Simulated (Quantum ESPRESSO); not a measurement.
# P K ELNES/XANES of ErP (Fm-3m) from DFT

What does one-electron theory with a core hole give for the P K edge of ErP (Fm-3m)?

Method: X-ray absorption near-edge structure, plane-wave PAW PBEsol, one-electron final states by a Lanczos continued fraction, without spin-orbit coupling, in Quantum ESPRESSO 7.5.

### Step 1. The structure

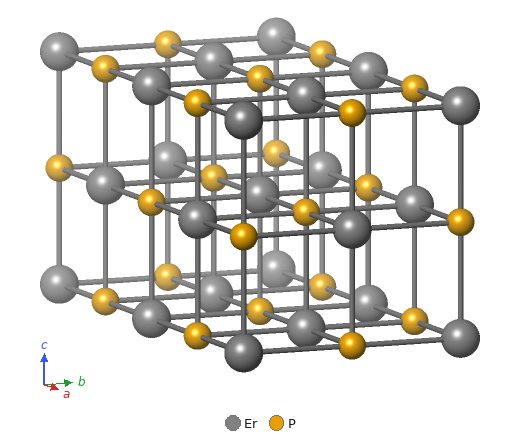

The cell as given, slightly off an axis (erbium grey, phosphorus orange). 2×1×1 cells are drawn. This picture shows the conventional cell, with its axes. Some periodic images of atoms are drawn too.

### Step 2. Ground state of the crystal

The ground state comes first: it tells whether the system has a gap, which decides how the excited electron is treated.

scf.in reads:

```
&control
   calculation='scf', prefix='x', pseudo_dir='../pp', outdir='tmp', tprnfor=.true.
/
&system
   ibrav=0, nat=2, ntyp=2, nbnd=12
   ecutwfc=40, ecutrho=300
   occupations='smearing', smearing='mv', degauss=0.015
/
&electrons
   conv_thr=2.0e-08, electron_maxstep=120
   mixing_beta=0.5
/
ATOMIC_SPECIES
Er 1.0 Er.pbesol-spdn-kjpaw.UPF
P3 1.0 P.pbesol-nl-kjpaw.UPF
CELL_PARAMETERS angstrom
  0.00000000 2.80102992 2.80102992
  2.80102992 0.00000000 2.80102992
  2.80102992 2.80102992 0.00000000
ATOMIC_POSITIONS crystal
Er   0.00000000 0.00000000 0.00000000
P3   0.50000000 0.50000000 0.50000000
K_POINTS automatic
8 8 8 0 0 0
```

Er.pbesol-spdn-kjpaw.ld1.in reads:

```
&input
   title='Er', zed=68., rel=1, iswitch=3, dft='PBESOL',
   config='[Xe] 4f11 5d1.0 6s1.5 6p0.5'
/
&inputp
   file_pseudopw='Er.pbesol-spdn-kjpaw.UPF', author='',
   lpaw=.true.,
   pseudotype=3,
   lloc=-1,
   rcloc=2.2,
   which_augfun='PSQ',
   rmatch_augfun_nc=.true.,
   nlcc=.true.,
   new_core_ps=.true.,
   rcore=1.1,
   tm=.true.,
   lgipaw_reconstruction=.true., use_paw_as_gipaw=.true.
/
6
5S  1  0  2.00  0.00  1.20  1.60  0.0
6S  2  0  1.50  0.00  1.20  1.60  0.0
5P  2  1  6.00  0.00  1.20  1.70  0.0
6P  3  1  0.50  0.00  1.20  1.70  0.0
5D  3  2  1.00  0.00  1.20  2.00  0.0
5D  3  2  0.00  2.00  1.20  2.00  0.0
```

P.pbesol-nl-kjpaw.ld1.in reads:

```
&input
   title='P', zed=15., rel=1, iswitch=3, dft='PBESOL',
   config='[Ne] 3s2 3p3 3d-1'
/
&inputp
   file_pseudopw='P.pbesol-nl-kjpaw.UPF', author='',
   lpaw=.true.,
   pseudotype=3,
   lloc=2,
   which_augfun='PSQ',
   rmatch_augfun_nc=.true.,
   nlcc=.true.,
   new_core_ps=.true.,
   rcore=1.5,
   tm=.true.,
   lgipaw_reconstruction=.true., use_paw_as_gipaw=.true.
/
5
3S  1  0  2.00  0.00  1.50  1.80  0.0
3S  1  0  0.00  6.00  1.50  1.80  0.0
3P  2  1  3.00  0.00  1.50  1.80  0.0
3P  2  1  0.00  3.00  1.50  1.80  0.0
3D  3  2  0.00  1.50  1.70  1.70  0.0
```

Launch:

```sh
OMP_NUM_THREADS=1 mpirun --oversubscribe --bind-to none -np 4 pw.x -nk 4 -in scf.in > scf.out
```

Log:

```text
     [... banner and references ...]
using ibrav=0 with symmetry is DISCOURAGED, use correct ibrav instead

     G-vector sticks info
     --------------------

     Using Slab Decomposition

     bravais-lattice index     =            0
     lattice parameter (alat)  =       7.4857  a.u.
     unit-cell volume          =     296.6059 (a.u.)^3
     number of atoms/cell      =            2
     number of atomic types    =            2
     number of electrons       =        16.00
     number of Kohn-Sham states=           12
     kinetic-energy cutoff     =      40.0000  Ry
     charge density cutoff     =     300.0000  Ry
     scf convergence threshold =      2.0E-08
     mixing beta               =       0.5000
     number of iterations used =            8  plain     mixing
     Exchange-correlation= SLA  PW   PSX  PSC
                           (   1   4  10   8   0   0   0)

     celldm(1)=   7.485686  celldm(2)=   0.000000  celldm(3)=   0.000000
     celldm(4)=   0.000000  celldm(5)=   0.000000  celldm(6)=   0.000000

     crystal axes: (cart. coord. in units of alat)
               a(1) = (   0.000000   0.707107   0.707107 )
               a(2) = (   0.707107   0.000000   0.707107 )
               a(3) = (   0.707107   0.707107   0.000000 )

     reciprocal axes: (cart. coord. in units 2 pi/alat)
               b(1) = ( -0.707107  0.707107  0.707107 )
               b(2) = (  0.707107 -0.707107  0.707107 )
               b(3) = (  0.707107  0.707107 -0.707107 )

     PseudoPot. #1 for Er:     Pseudo is Projector augmented-wave + core cor, Zval = 11.0

     ../pp/P.pbesol-nl-kjpaw.UPF
     Pseudo is Projector augmented-wave + core cor, Zval =  5.0
     Shape of augmentation charge: PSQ
     Using radial grid of 1147 points,  4 beta functions with:
                l(1) =   0
                l(2) =   0
                l(3) =   1
                l(4) =   1
     Q(r) pseudized with 0 coefficients

     atomic species   valence    mass     pseudopotential
     Er               11.00     1.00000     Er( 1.00)
     P3                5.00     1.00000     P ( 1.00)

     48 Sym. Ops., with inversion, found

   Cartesian axes

     site n.     atom                  positions (alat units)
         1        Er     tau(   1) = (   0.0000000   0.0000000   0.0000000  )
         2        P3     tau(   2) = (   0.7071068   0.7071068   0.7071068  )

     number of k points=    29  Marzari-Vanderbilt smearing, width (Ry)=  0.0150
                       cart. coord. in units 2pi/alat
        k(    1) = (   0.0000000   0.0000000   0.0000000), wk =   0.0039062
        k(    2) = (   0.0883883   0.0883883  -0.0883883), wk =   0.0312500
        k(    3) = (   0.1767767   0.1767767  -0.1767767), wk =   0.0312500
        k(    4) = (   0.2651650   0.2651650  -0.2651650), wk =   0.0312500
        k(    5) = (  -0.3535534  -0.3535534   0.3535534), wk =   0.0156250
[...]
k(   27) = (   0.0000000  -0.3535534   0.5303301), wk =   0.0937500
        k(   28) = (  -0.7071068   0.1767767  -0.0000000), wk =   0.0468750
        k(   29) = (  -0.7071068   0.3535534   0.0000000), wk =   0.0234375

     Dense  grid:    26133 G-vectors     FFT dimensions: (  45,  45,  45)

     Smooth grid:    10081 G-vectors     FFT dimensions: (  32,  32,  32)

     Initial potential from superposition of free atoms

     starting charge      15.9829, renormalised to      16.0000
     Starting wfcs are   17 randomized atomic wfcs
     Checking if some PAW data can be deallocated...

     per-process dynamical memory:    28.3 Mb

     Self-consistent Calculation

     iteration #  1     ecut=    40.00 Ry     beta= 0.50
     Davidson diagonalization with overlap
     ethr =  1.00E-02,  avg # of iterations =  3.2

     Threshold (ethr) on eigenvalues was too large:
     Diagonalizing with lowered threshold

     Davidson diagonalization with overlap
[...]
estimated scf accuracy    <       0.00000116 Ry

     iteration #  7     ecut=    40.00 Ry     beta= 0.50
     Davidson diagonalization with overlap
     ethr =  7.24E-09,  avg # of iterations =  2.7

     total energy              =    -664.79048426 Ry
     estimated scf accuracy    <       0.00000017 Ry

     iteration #  8     ecut=    40.00 Ry     beta= 0.50
     Davidson diagonalization with overlap
     ethr =  1.09E-09,  avg # of iterations =  2.0

     End of self-consistent calculation

          k = 0.0000 0.0000 0.0000 (  1243 PWs)   bands (ev):

   -40.3797 -14.1614 -14.1614 -14.1614  -0.8994  10.2488  10.2488  10.2488
    11.3531  11.3531  11.3531  12.1959

          k = 0.0884 0.0884-0.0884 (  1279 PWs)   bands (ev):

   -40.3785 -14.1979 -14.1651 -14.1651  -0.6853   8.9735   9.4786   9.4786
    11.6957  11.6957  11.7544  13.2151

          k = 0.1768 0.1768-0.1768 (  1278 PWs)   bands (ev):

   -40.3754 -14.2839 -14.1739 -14.1739  -0.1058   7.2018   8.5390   8.5390
    12.1158  12.4727  12.4727  15.0833

          k = 0.2652 0.2652-0.2652 (  1272 PWs)   bands (ev):

   -40.3723 -14.3675 -14.1826 -14.1826   0.6255   5.7543   7.9332   7.9332
    12.8209  13.6012  13.6012  15.9230

          k =-0.3536-0.3536 0.3536 (  1260 PWs)   bands (ev):

   -40.3709 -14.4014 -14.1862 -14.1862   1.0189   5.1292   7.7269   7.7269
    13.7537  14.4015  14.4015  14.5578

          k = 0.1768 0.0000 0.0000 (  1279 PWs)   bands (ev):

[...]
k = 0.2652 0.0884-0.0884 (  1282 PWs)   bands (ev):

[...]
k = 0.3536 0.1768-0.1768 (  1280 PWs)   bands (ev):

[...]
k =-0.2652-0.4419 0.4419 (  1260 PWs)   bands (ev):

[...]
k =-0.1768-0.3536 0.3536 (  1262 PWs)   bands (ev):

[...]
k =-0.0884-0.2652 0.2652 (  1277 PWs)   bands (ev):

[...]
k = 0.0000-0.1768 0.1768 (  1275 PWs)   bands (ev):

[...]
k = 0.3536 0.0000 0.0000 (  1283 PWs)   bands (ev):

[...]
k = 0.4419 0.0884-0.0884 (  1273 PWs)   bands (ev):

[...]
k =-0.1768-0.5303 0.5303 (  1264 PWs)   bands (ev):

[...]
k = 0.0000-0.3536 0.3536 (  1278 PWs)   bands (ev):

[...]
k = 0.5303-0.0000 0.0000 (  1266 PWs)   bands (ev):

[...]
k = 0.0000-0.5303 0.5303 (  1260 PWs)   bands (ev):

[...]
k =-0.7071 0.0000 0.0000 (  1266 PWs)   bands (ev):

[...]
k = 0.3536 0.1768 0.0000 (  1275 PWs)   bands (ev):

[...]
k =-0.1768-0.3536 0.5303 (  1264 PWs)   bands (ev):

[...]
k =-0.1768-0.5303 0.7071 (  1256 PWs)   bands (ev):

[...]
k =-0.0884-0.4419 0.6187 (  1263 PWs)   bands (ev):

[...]
k = 0.0000-0.3536 0.5303 (  1258 PWs)   bands (ev):

   -40.3689 -14.3257 -14.2868 -14.2164   0.7596   6.3659   7.4847   7.8999
    12.9332  12.9835  14.3234  15.0359

          k =-0.7071 0.1768-0.0000 (  1262 PWs)   bands (ev):

   -40.3681 -14.3434 -14.2589 -14.2452   0.5258   7.1266   8.0456   8.0772
    10.8311  13.6060  14.7369  14.9687

          k =-0.7071 0.3536 0.0000 (  1256 PWs)   bands (ev):

   -40.3681 -14.3013 -14.3013 -14.2490   0.6983   7.3105   7.4050   7.4050
    12.8819  12.8819  13.6781  15.3907

     the Fermi energy is     9.6717 ev

!    total energy              =    -664.79048428 Ry
     total all-electron energy =    -26847.666525 Ry
     estimated scf accuracy    <          9.4E-09 Ry
     smearing contrib. (-TS)   =       0.00007248 Ry
     internal energy E=F+TS    =    -664.79055675 Ry

     The total energy is F=E-TS. E is the sum of the following terms:
     one-electron contribution =     -11.91851762 Ry
     hartree contribution      =      13.28031138 Ry
     xc contribution           =     -61.51486100 Ry
     ewald contribution        =     -74.55448023 Ry
     one-center paw contrib.   =    -530.08300929 Ry

     convergence has been achieved in   8 iterations

     Forces acting on atoms (cartesian axes, Ry/au):

     atom    1 type  1   force =     0.00000000    0.00000000    0.00000000
     atom    2 type  2   force =    -0.00000000   -0.00000000    0.00000000

     Total force =     0.000000     Total SCF correction =     0.000000

     XML data file, charge density, pseudopotentials, collected wavefunctions

=------------------------------------------------------------------------------=
   JOB DONE.
=------------------------------------------------------------------------------=
```

Elapsed: 4 s, on 4 MPI ranks of Arm Neoverse V1, shared host; peak memory 0.08 GiB; 16 s of CPU time.

Absorbing atoms carry a label of their own (element plus a letter or digit), as the spectrum program needs them as separate species.

The mesh shows no gap, so the system is treated as a metal and the core electron is put at the Fermi level (neutral cell).

### Step 3. Spectrum without a core hole, P atom 2

Without a hole the spectrum is the empty density of states of the right symmetry on the absorber, weighted by matrix elements. It needs only the small cell and serves as the baseline.

The absorber has 6 Er at 2.80 Å (octahedral, site symmetry m-3m).

xspectra.in reads:

```
&input_xspectra
   calculation='xanes_dipole', edge='K'
   prefix='x', outdir='tmp', xiabs=2, xe0=9.6717
   xonly_plot=.false., x_save_file='xanes.sav'
   xniter=3000, xcheck_conv=20, xerror=0.005
   xcoordcrys=.false., xepsilon(1)=1, xepsilon(2)=0, xepsilon(3)=0
/
&plot
   xnepoint=413, xemin=-10, xemax=45, terminator=.true., cut_occ_states=.true.
   xgamma=0.4
/
&pseudos
   filecore='../P.wfc'
/
&cut_occ
   cut_desmooth=0.1, cut_stepl=0.05, cut_stepu=0.05, cut_ierror=1e-5
/
9 9 9 0 0 0
```

Launch:

```sh
OMP_NUM_THREADS=1 mpirun --oversubscribe --bind-to none -np 4 xspectra.x -nk 4 -in xspectra.in > xspectra.out
```

Log:

```text
     [... banner and references ...]
Reading input_file

     calculation: xanes_dipole

     xepsilon  [cartesian coordinates]:   1.000000   0.000000   0.000000

     xonly_plot: FALSE
        => complete calculation: Lanczos + spectrum plot

     filecore (core-wavefunction file): ../P.wfc

     main plot parameters:
        cut_occ_states: TRUE
        gamma_mode:  constant
        -> using xgamma [eV]:  0.40
        xemin [eV]: -10.00
        xemax [eV]:  45.00
        xnepoint:  413
        xe0 [eV]:   9.671700 (energy zero read in input file)

[...]
Results of STEP 1 successfully written in x_save_file
     x_save_file name:
     ->  xanes.sav
     x_save_file version:  2

     ... End STEP 1 ...

     ... Begin STEP 2 ...

     The spectrum is calculated using the following parameters:
        xe0 [eV]:    9.6717
        the occupied states are elimintate from the spectrum
        xemin [eV]: -10.00
        xemax [eV]:  45.00
        xnepoint:  413
        constant broadening parameter [eV]:    0.400
        Core level energy [eV]:  -2146.
         (from electron binding energy of neutral atoms in X-ray data booklet)

     Cross-section successfully written in xanes.dat

     ... End STEP 2 ...

                                END JOB XSpectra
```

It took 26 s on 4 MPI ranks; peak memory 0.09 GiB; 1.8 min of CPU time.

The P K spectrum, P atom 2, no core hole (energy from the energy zero of the input (xe0, at the border of filled and empty states); intensity scaled to a mean of 1 over the first 20 eV; the points at xe0, where the cut of filled states can leave a spike, are interpolated):

| E (eV) | intensity |
| --- | --- |
| -2.0 | 0.04 |
| -0.5 | 0.10 |
| 1.0 | 0.34 |
| 2.5 | 0.54 |
| 4.0 | 0.77 |
| 5.5 | 1.15 |
| 7.0 | 0.95 |
| 8.5 | 0.92 |
| 10.0 | 2.49 |
| 11.5 | 1.52 |
| 13.0 | 0.88 |
| 14.5 | 1.22 |
| 16.0 | 0.71 |
| 17.5 | 0.73 |
| 19.0 | 0.96 |
| 20.5 | 0.89 |
| 22.0 | 0.62 |
| 23.5 | 0.86 |
| 25.0 | 0.86 |
| 26.5 | 0.88 |
| 28.0 | 1.55 |
| 29.5 | 1.67 |
| 31.0 | 1.07 |

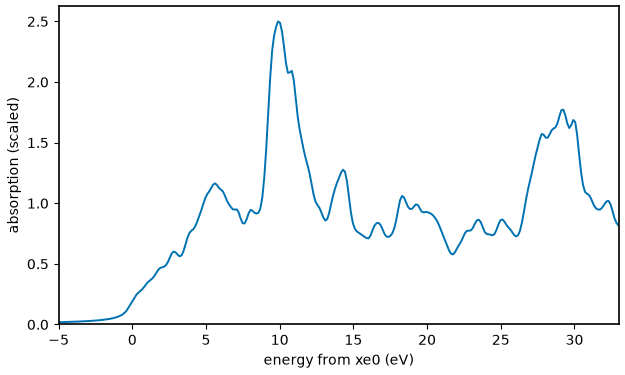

The P K edge, P atom 2, no core hole: main maxima at 5.6, 9.9 and 14.3 eV.

Main maxima below 24 eV (height): 5.6 eV (1.16), 9.9 eV (2.50), 14.3 eV (1.28), 16.7 eV (0.84), 18.3 eV (1.06) and 23.5 eV (0.86). A K edge sees empty p states on the absorber.

### Step 4. Another broadening

The final state's lifetime shortens with energy, so measured features broaden above the edge; the saved Lanczos coefficients are redrawn with a width that grows.

xspectra_plot.in reads:

```
&input_xspectra
   calculation='xanes_dipole', edge='K'
   prefix='x', outdir='tmp', xiabs=2, xe0=9.6717
   xonly_plot=.true., x_save_file='xanes.sav'
   xniter=3000, xcheck_conv=20, xerror=0.005
   xcoordcrys=.false., xepsilon(1)=1, xepsilon(2)=0, xepsilon(3)=0
/
&plot
   xnepoint=413, xemin=-10, xemax=45, terminator=.true., cut_occ_states=.true.
   gamma_mode='variable', gamma_energy(1)=4, gamma_energy(2)=25, gamma_value(1)=0.3, gamma_value(2)=2.5
/
&pseudos
   filecore='../P.wfc'
/
&cut_occ
   cut_desmooth=0.1, cut_stepl=0.05, cut_stepu=0.05, cut_ierror=1e-5
/
9 9 9 0 0 0
```

Launch:

```sh
OMP_NUM_THREADS=1 xspectra.x -in xspectra_plot.in > xspectra_plot.out
```

Log:

```text
     [... banner and references ...]
Reading input_file
     -------------------------------------------------------------------------

     calculation: xanes_dipole

     xonly_plot: TRUE
        => only the spectrum plot

     main plot parameters:
        cut_occ_states: TRUE
        gamma_mode:  variable
        -> first, constant up to point ( 4.00, 0.30) [eV]
        -> then, linear up to point (25.00, 2.50) [eV]
        -> finally, constant up to xemax
        xemin [eV]: -10.00
        xemax [eV]:  45.00
        xnepoint:  413
[...]
xemin [eV]: -10.00
        xemax [eV]:  45.00
        xnepoint:  413
        energy-dependent broadening parameter:
         -> first, constant up to point ( 4.00, 0.30) [eV]
         -> then, linear up to point (25.00, 2.50) [eV]
         -> finally, constant up to xemax
        Core level energy [eV]:  -2146.
         (from electron binding energy of neutral atoms in X-ray data booklet)

     Cross-section successfully written in xanes.dat

     -------------------------------------------------------------------------
                                END JOB XSpectra
     -------------------------------------------------------------------------
[key lines of the parts left out:]
Fermi level [eV]:   9.6615
```

Wall time 6.8 s (1 MPI rank); peak memory 0.08 GiB.

With a Lorentzian half width 0.3 eV up to 4 eV, rising linearly to 2.5 eV at 25 eV, the maxima are 2.8 eV (0.65), 5.6 eV (1.17) and 10.0 eV (1.95).

### Step 5. Reference energy of the supercell

The photon energy needs a difference of total energies, so the cell and mesh of the coming hole run are first run without a hole.

scf.in reads:

```
&control
   calculation='scf', prefix='x', pseudo_dir='../pp', outdir='tmp', tprnfor=.true.
/
&system
   ibrav=0, nat=8, ntyp=2, nbnd=39
   ecutwfc=40, ecutrho=300
   occupations='smearing', smearing='mv', degauss=0.015
/
&electrons
   conv_thr=8.0e-08, electron_maxstep=120
   mixing_beta=0.5
/
ATOMIC_SPECIES
Er 1.0 Er.pbesol-spdn-kjpaw.UPF
P 1.0 P.pbesol-nl-kjpaw.UPF
CELL_PARAMETERS angstrom
  0.00000000 0.00000000 5.60205984
  5.60205984 0.00000000 0.00000000
  0.00000000 5.60205984 0.00000000
ATOMIC_POSITIONS crystal
Er   0.00000000 0.00000000 0.00000000
Er   0.00000000 0.50000000 0.50000000
Er   0.50000000 0.50000000 0.00000000
Er   0.50000000 0.00000000 0.50000000
P    0.50000000 0.50000000 0.50000000
P    0.50000000 0.00000000 0.00000000
P    0.00000000 0.00000000 0.50000000
P    0.00000000 0.50000000 0.00000000
K_POINTS automatic
5 5 5 0 0 0
```

Launch:

```sh
OMP_NUM_THREADS=1 mpirun --oversubscribe --bind-to none -np 4 pw.x -nk 4 -in scf.in > scf.out
```

Log:

```text
     [... banner and references ...]
[banner, memory and clock lines left out]
Found identity + (  0.0000 -0.5000 -0.5000) symmetry
     This is a supercell, fractional translations are disabled
     using ibrav=0 with symmetry is DISCOURAGED, use correct ibrav instead

     G-vector sticks info

     bravais-lattice index     =            0
     lattice parameter (alat)  =      10.5864  a.u.
     unit-cell volume          =    1186.4237 (a.u.)^3
[...]
atom    1 type  1   force =     0.00000000    0.00000000    0.00000000
     atom    2 type  1   force =     0.00000000    0.00000000    0.00000000
     atom    3 type  1   force =     0.00000000    0.00000000    0.00000000
[...]
atom    7 type  2   force =     0.00000000    0.00000000    0.00000000
     atom    8 type  2   force =     0.00000000    0.00000000    0.00000000

     Total force =     0.000000     Total SCF correction =     0.000000

     XML data file, charge density, pseudopotentials, collected wavefunctions
[key lines of the parts left out:]
!    total energy              =   -2659.16475705 Ry
the Fermi energy is     9.7479 ev
convergence has been achieved in  10 iterations
```

Wall time 23 s (4 MPI ranks); peak memory 0.2 GiB; 90 s of CPU time.

Reference energy: -1461124.486 eV with the cores included.

(Part 1 of 4 ends here.)

[Banner, clock and machine lines of the logs are left out without a mark of their own.]

[Logs are printed without paths, hosts, clocks, repeated set-up lines and the standing remarks that a program may print on its own settings, such as how far it seeks lower states.]

[Hosts, paths, dates, database ids (printed as entryN), source tags and the programs' standing remarks are cut or masked in the printed files.]

[Lists of maxima count a maximum above −3 eV only where it reaches 4 % of the highest in the window and stands out from its surroundings by 2 % of it (1.5 % where it reaches 55 %); shoulders and weaker maxima are passed over, and of the rest the first, up to two pre-edge ones and the few strongest are named.]
